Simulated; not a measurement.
# AlFH4N2: one molecule under many settings, part 2 of 2

Gaussian basis; the settings change from run to run.

## (7) rPW86-PBE/cc-pVDZ

This run has multiplicity 3, high accuracy, the search for lower states set to light.

Contents of in.yaml:

```yaml
crystal:
  periodic: [false, false, false]
  atoms:
    - {symbol: N, position_ang: [-0.654113, 1.397129, -0.272688]}
    - {symbol: Al, position_ang: [-0.190843, -0.292047, -0.425976]}
    - {symbol: N, position_ang: [0.886554, -1.116582, 0.692410]}
    - {symbol: F, position_ang: [-0.803342, -1.154408, -1.694316]}
    - {symbol: H, position_ang: [-1.270390, 1.870085, -0.912042]}
    - {symbol: H, position_ang: [-0.350080, 2.024759, 0.451867]}
    - {symbol: H, position_ang: [1.322014, -0.703079, 1.499086]}
    - {symbol: H, position_ang: [1.152400, -2.083058, 0.605760]}
basis:
  gaussian: {orbitals: cc-pVDZ}
magnetization: {spin_polarized: true, initial_magnetization: 2}
hamiltonian: {xc: {name: rPW86-PBE}}
accuracy: high
scf: {lower_state_search: light}
output: {forces: true}
```

Run with:

```bash
dft run in.yaml --threads 2 --pin off --events-out ev --progress --plain --max-ram 32768MiB --backend cpu
```

The log of the run:

```text
Functional definition: rPW86-PBE
  name "rPW86-PBE"
  cite "Murray, Lee & Langreth, J. Chem. Theory Comput. 5, 2754 (2009) doi:10.1021/ct900365q"
  cite "Perdew, Burke & Ernzerhof, Phys. Rev. Lett. 77, 3865 (1996) doi:10.1103/PhysRevLett.77.3865"
  parent pbe
  exchange = rpw86_x
  correlation = pbe_c
1810 factors; integrals over basis functions are off by at most 4.1e-9 eV
mean field evaluation 1: about -12362.7398 eV, gradient 5.8e1 eV
mean field evaluation 2: about -12333.7573 eV, gradient 1.0e2 eV
mean field evaluation 4: about -12372.6288 eV, gradient 2.1e1 eV
mean field evaluation 8: about -12375.7227 eV, gradient 4.6e-1 eV
mean field evaluation 16: about -12375.7127 eV, gradient 1.5e-2 eV
mean field evaluation 32: about -12371.6917 eV, gradient 7.5e0 eV
mean field -12375.71271866 eV, -454.7990538514 hartree, gradient 3.1e-8 eV, S^2 2.003729; 6 other end points of the search recorded, 0 dependent functions left out
the calculation of the forces begins
reference -12375.71273249 eV, -454.7990543596 hartree; 21, 19 occupied and 59, 61 virtual orbitals, 1810 factors
Total energy: -12375.71273249 eV, -454.7990543596 hartree
Atom 0 at    -0.654113     1.397129    -0.272688 Å, force    -0.292894     1.319088     0.216180 eV/Å
Atom 1 at    -0.190843    -0.292047    -0.425976 Å, force    -0.378966    -0.533354    -0.784238 eV/Å
Atom 2 at     0.886554    -1.116582     0.692410 Å, force     0.846382    -0.539834     0.929950 eV/Å
Atom 3 at    -0.803342    -1.154408    -1.694316 Å, force    -0.767842    -1.081113    -1.590119 eV/Å
Atom 4 at    -1.270390     1.870085    -0.912042 Å, force    -0.944955     0.770734    -0.958616 eV/Å
Atom 5 at    -0.350080     2.024759     0.451867 Å, force     0.451028     0.936731     1.077533 eV/Å
Atom 6 at     1.322014    -0.703079     1.499086 Å, force     0.649646     0.612969     1.201724 eV/Å
Atom 7 at     1.152400    -2.083058     0.605760 Å, force     0.437601    -1.485221    -0.092415 eV/Å
Dipole moment:     0.258431     0.363810     0.535029 e Å
```

It took 34 s on 2 threads, shared host; peak memory 0.55 GiB.

Largest force 2.070 eV/Å, dipole 3.35 D, ⟨S²⟩ 2.004.

## (8) PBE0-DH/ANO-RCC-VTZP

This run has unrestricted orbitals, a point charge of 1.00 e beside it.

Edit in.yaml of step 7 so:

```diff
@@ -12,7 +12,4 @@
 basis:
-  gaussian: {orbitals: cc-pVDZ}
-magnetization: {spin_polarized: true, initial_magnetization: 2}
-hamiltonian: {xc: {name: rPW86-PBE}}
-accuracy: high
-scf: {lower_state_search: light}
-output: {forces: true}
+  gaussian: {orbitals: ANO-RCC-VTZP, point_charges: [{charge: 1.00, position_ang: [5.731, -0.175, -0.471]}]}
+magnetization: {spin_polarized: true, initial_magnetization: 0}
+hamiltonian: {xc: {name: PBE0-DH}}
```

Launched as before.

The log of the run:

```text
Functional definition: PBE0-DH
  name "PBE0-DH"
  cite "Brémond & Adamo, J. Chem. Phys. 135, 024106 (2011) doi:10.1063/1.3604569"
  cite "Perdew, Burke & Ernzerhof, Phys. Rev. Lett. 77, 3865 (1996) doi:10.1103/PhysRevLett.77.3865"
  parameter a = 1/2
  parameter c = 1/8
  exchange = (1 - a)*pbe_x + a*exact_x
  correlation = (1 - c)*pbe_c + c*(mp2_os + mp2_ss)
1102 factors; integrals over basis functions are off by at most 1.3e-3 eV
mean field evaluation 1: about -12359.4834 eV, gradient 5.3e1 eV
mean field evaluation 2: about -12359.5265 eV, gradient 5.3e1 eV
mean field evaluation 4: about -12369.4670 eV, gradient 2.1e0 eV
mean field evaluation 8: about -12369.4962 eV, gradient 2.5e-1 eV
mean field evaluation 16: about -12369.4964 eV, gradient 1.9e-5 eV
mean field -12369.49642640 eV, -454.5706093245 hartree, gradient 3.9e-6 eV, S^2 0.000000; 0 other end points of the search recorded, 0 dependent functions left out
8 core orbitals not correlated: weight in the atoms' cores, before any rotation towards them, 1.000 or more for the frozen orbitals, at most 0.000 for the correlated occupied ones
reference -12369.49645990 eV, -454.5706105555 hartree; 12, 12 occupied and 160, 160 virtual orbitals, 1102 factors
second order -25.12015176 eV of doubles, -0.00000000 eV of singles
Total energy: -12372.63647887 eV, -454.6860041243 hartree
Relativity: scalar
```

It took 16 s on 2 threads, shared host; peak memory 0.54 GiB.

⟨S²⟩ 0.000.

## (9) BHLYP/STO-3G

This run has D3(BJ) with three-body dispersion, high accuracy.

Edit in.yaml of step 8 so:

```diff
@@ -12,4 +12,5 @@
 basis:
-  gaussian: {orbitals: ANO-RCC-VTZP, point_charges: [{charge: 1.00, position_ang: [5.731, -0.175, -0.471]}]}
-magnetization: {spin_polarized: true, initial_magnetization: 0}
-hamiltonian: {xc: {name: PBE0-DH}}
+  gaussian: {orbitals: STO-3G}
+hamiltonian: {xc: {name: BHLYP}, dispersion: d3bjatm}
+accuracy: high
+output: {forces: true}
```

The command is unchanged.

The log of the run:

```text
Functional definition: BHLYP
  name "BHLYP"
  cite "Becke, J. Chem. Phys. 98, 1372 (1993) doi:10.1063/1.464304"
  cite "Becke, Phys. Rev. A 38, 3098 (1988) doi:10.1103/PhysRevA.38.3098"
  cite "Lee, Yang & Parr, Phys. Rev. B 37, 785 (1988) doi:10.1103/PhysRevB.37.785"
  parameter a = 0.5
  exchange = (1 - a)*b88_x + a*exact_x
  correlation = lyp_c
554 factors; integrals over basis functions are off by at most 3.4e-8 eV
mean field evaluation 1: about -12197.4601 eV, gradient 3.1e1 eV
mean field evaluation 2: about -12199.5656 eV, gradient 1.9e1 eV
mean field evaluation 4: about -12200.6051 eV, gradient 1.7e-1 eV
mean field evaluation 8: about -12200.6117 eV, gradient 1.9e-3 eV
mean field evaluation 16: about -12200.6117 eV, gradient 1.4e-8 eV
mean field -12200.61169943 eV, -448.3642100824 hartree, gradient 1.4e-8 eV, S^2 0.000000; 0 other end points of the search recorded, 0 dependent functions left out
the calculation of the forces begins
reference -12200.61172146 eV, -448.3642108921 hartree; 20, 20 occupied and 8, 8 virtual orbitals, 554 factors
Total energy: -12200.77858192 eV, -448.3703429009 hartree
Atom 0 at    -0.654113     1.397129    -0.272688 Å, force     0.745104    -2.418463    -0.104685 eV/Å
Atom 1 at    -0.190843    -0.292047    -0.425976 Å, force    -0.089655    -0.126261    -0.185792 eV/Å
Atom 2 at     0.886554    -1.116582     0.692410 Å, force    -1.536613     1.304224    -1.533868 eV/Å
Atom 3 at    -0.803342    -1.154408    -1.694316 Å, force     0.458725     0.645858     0.949919 eV/Å
Atom 4 at    -1.270390     1.870085    -0.912042 Å, force    -0.580071     0.492542    -0.579187 eV/Å
Atom 5 at    -0.350080     2.024759     0.451867 Å, force     0.268273     0.658083     0.688818 eV/Å
Atom 6 at     1.322014    -0.703079     1.499086 Å, force     0.452826     0.357137     0.804281 eV/Å
Atom 7 at     1.152400    -2.083058     0.605760 Å, force     0.281412    -0.913121    -0.039486 eV/Å
Dipole moment:     0.090350     0.127166     0.186988 e Å
```

Run time: 2.5 s. Hardware: 2 threads, shared host.

Largest force 2.533 eV/Å, dipole 1.17 D.

## (10) r2SCAN/aug-pcseg-2

Set apart from the defaults: unrestricted orbitals, atoms shaken by 0.15 Å, relativity set to none.

Contents of in.yaml:

```yaml
crystal:
  periodic: [false, false, false]
  atoms:
    - {symbol: N, position_ang: [-0.622515, 1.521089, -0.396742]}
    - {symbol: Al, position_ang: [-0.202769, -0.635745, -0.220492]}
    - {symbol: N, position_ang: [0.948904, -1.116086, 0.834464]}
    - {symbol: F, position_ang: [-0.627776, -1.165214, -1.882824]}
    - {symbol: H, position_ang: [-1.327093, 2.288624, -0.818130]}
    - {symbol: H, position_ang: [-0.833989, 1.951701, 0.379559]}
    - {symbol: H, position_ang: [1.357782, -0.681781, 1.515660]}
    - {symbol: H, position_ang: [1.377603, -2.167817, 0.747337]}
basis:
  gaussian: {orbitals: aug-pcseg-2}
magnetization: {spin_polarized: true, initial_magnetization: 0}
hamiltonian: {xc: {name: r2SCAN}, pseudopotentials: {relativity: none}}
output: {forces: true}
```

The command is unchanged.

The log of the run:

```text
Functional definition: r2SCAN
  name "r2SCAN"
  cite "Furness, Kaplan, Ning, Perdew & Sun, J. Phys. Chem. Lett. 11, 8208 (2020) doi:10.1021/acs.jpclett.0c02405"
  cite "Furness, Kaplan, Ning, Perdew & Sun, J. Phys. Chem. Lett. 11, 9248 (2020) doi:10.1021/acs.jpclett.0c03077"
  parent r2scan
  parameter k0 = 0.174
  parameter k1 = 0.065
  parameter a1 = 4.9479
  exchange = r2scan_x(k0 = k0, k1 = k1, a1 = a1)
  correlation = r2scan_c
1123 factors; their error is unknown
mean field evaluation 1: about -12336.3796 eV, gradient 7.8e1 eV
mean field evaluation 2: about -12246.3661 eV, gradient 1.3e2 eV
mean field evaluation 4: about -12357.0130 eV, gradient 2.3e1 eV
mean field evaluation 8: about -12359.1069 eV, gradient 9.8e-2 eV
mean field evaluation 16: about -12359.0684 eV, gradient 1.2e-4 eV
mean field -12359.06842270 eV, -454.1873872569 hartree, gradient 1.8e-5 eV, S^2 0.000000; 1 other end points of the search recorded, 0 dependent functions left out
the calculation of the forces begins
reference -12359.06845830 eV, -454.1873885650 hartree; 20, 20 occupied and 260, 260 virtual orbitals, 1123 factors
Total energy: -12359.06845830 eV, -454.1873885650 hartree
Atom 0 at    -0.622515     1.521089    -0.396742 Å, force    -0.312045    -2.372311    -5.029871 eV/Å
Atom 1 at    -0.202769    -0.635745    -0.220492 Å, force    -4.268508     4.983403    -6.481017 eV/Å
Atom 2 at     0.948904    -1.116086     0.834464 Å, force     1.010025    -8.114737    -2.803776 eV/Å
Atom 3 at    -0.627776    -1.165214    -1.882824 Å, force     0.766784     0.145757     2.966373 eV/Å
Atom 4 at    -1.327093     2.288624    -0.818130 Å, force     1.501589    -3.228732    -0.832515 eV/Å
Atom 5 at    -0.833989     1.951701     0.379559 Å, force    -0.179641     1.968428     6.882558 eV/Å
Atom 6 at     1.357782    -0.681781     1.515660 Å, force     2.882278     3.025409     4.893378 eV/Å
Atom 7 at     1.377603    -2.167817     0.747337 Å, force    -1.400482     3.592784     0.404870 eV/Å
Dipole moment:     0.186372    -0.369525     0.835119 e Å
```

Wall time 17 s (2 threads, shared host); peak memory 0.52 GiB.

Largest force 9.223 eV/Å, dipole 4.48 D, ⟨S²⟩ 0.000.

## (11) All runs side by side

```csv
level,charge,multiplicity,geometry,functions,energy (eV),time
MP2/pcseg-2,0,3,relaxed,180,-12336.882,85 s
SVWN5/cc-pVDZ,0,3,shaken,80,-12286.651,3.1 s
BLYP/def2-TZVPD,0,1,relaxed,193,-12379.752,9 s
rPW86-PBE/cc-pVTZ,0,1,relaxed,180,-12383.663,23 s
B3LYP5/6-31G*,0,1,relaxed,72,-12358.737,2.5 s
rPW86-PBE/cc-pVDZ,0,3,relaxed,80,-12375.713,34 s
PBE0-DH/ANO-RCC-VTZP,0,1,"relaxed, point charge",180,-12372.636,16 s
BHLYP/STO-3G,0,1,relaxed,28,-12200.779,2.5 s
r2SCAN/aug-pcseg-2,0,1,shaken,280,-12359.068,17 s
```

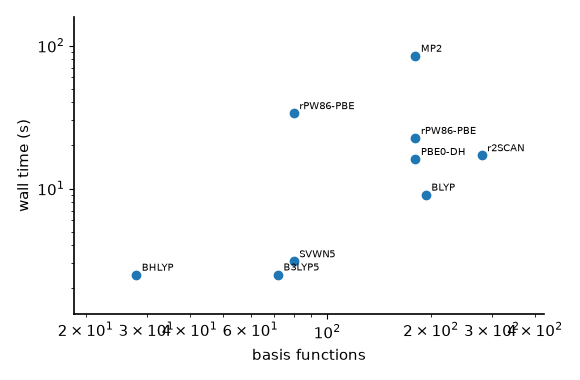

Wall time against the number of basis functions (shared host).

## (12) Results

This closing draws on all 2 parts.

| quantity | value |
| --- | --- |
| runs | 9 |
| quickest | BHLYP/STO-3G, 2.5 s |
| slowest | MP2/pcseg-2, 85 s |
| spread of total energies, same state and geometry | 182.9 eV |
| dipole, same state and geometry | 1.17 to 2.39 D |

MP2/pcseg-2 took 34 times as long as BHLYP/STO-3G. The jobs differ in tasks and options as well as level. Total energies at one charge and spin differ by 183 eV between levels, so only differences within one level mean anything. Some of these runs are scalar-relativistic and others not, which shifts the totals of all-electron atoms past neon by eV; core potentials, where a basis has them, take the core out of the total altogether. At the PBE0-D4/def2-TZVP geometry and in the same state, runs without warnings or point charges leave forces up to 2.53 eV/Å (BHLYP/STO-3G), against 9.2 eV/Å where the atoms were moved. At that geometry and state the dipole changes by 104 % between the lowest and highest value.
